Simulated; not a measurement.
# Spin waves in CaNi₅

CaNi₅, hexagonal, space group P6/mmm (No. 191); a = 4.875 Å and c = 3.895 Å. Magnons computed with PBE, from exchange couplings between the atomic moments.

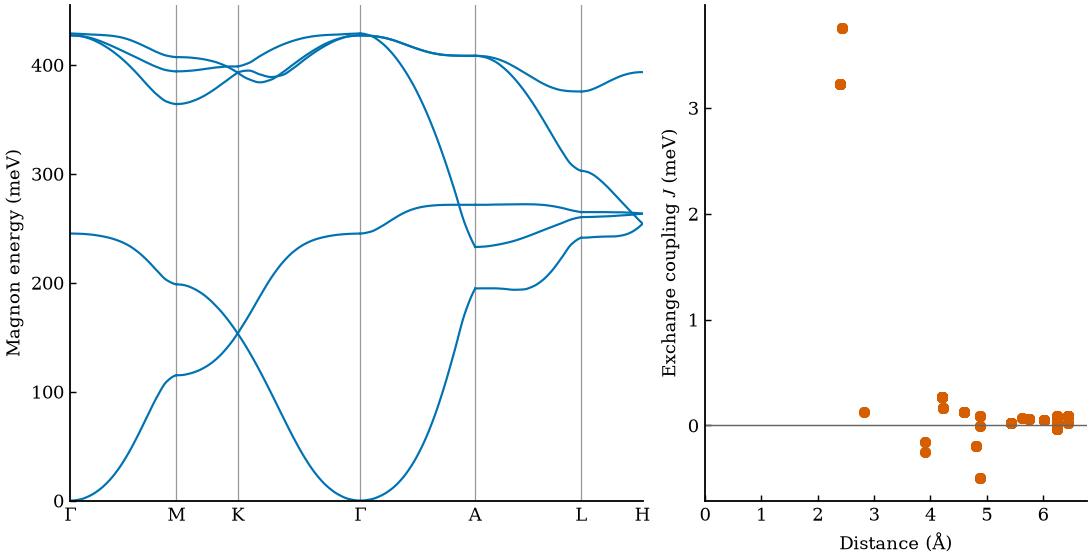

The order computed is ferromagnetic, with moments of 0.39 μB on Ni. It is the lowest of the few orders that were tried for this material, which needn't be the order found in nature. Five branches, one for each magnetic atom of the cell, reach up to 428.9 meV, at Γ. From Γ towards M the lowest branch starts as the square of the wavevector, as it should in a ferromagnet; the stiffness in that direction is about 240 meV Å². The right-hand panel shows the strongest couplings. The largest, 3.8 meV between Ni atoms 2.44 Å apart, favours parallel moments. Energies are minus the sum of J e·e′ over all pairs, each counted twice, with unit vectors e. Spin–orbit coupling, which would open a small gap at Γ, and the damping by electron–hole excitations are left out. In a metal that damping can wash out the upper part of the spectrum.

The structure is taken as given: this run doesn't tell whether it is the form that the compound takes at room conditions.

Run time: 40 min on 4 threads of Intel Xeon 6975P-C (Granite Rapids), shared host (SCF, exchange couplings and bands, from a saved state, PBE, spin-polarised, CaNi5, 6 atoms, k-mesh 8×8×10, cutoff 420 eV). The earlier runs whose files it reads are not counted.
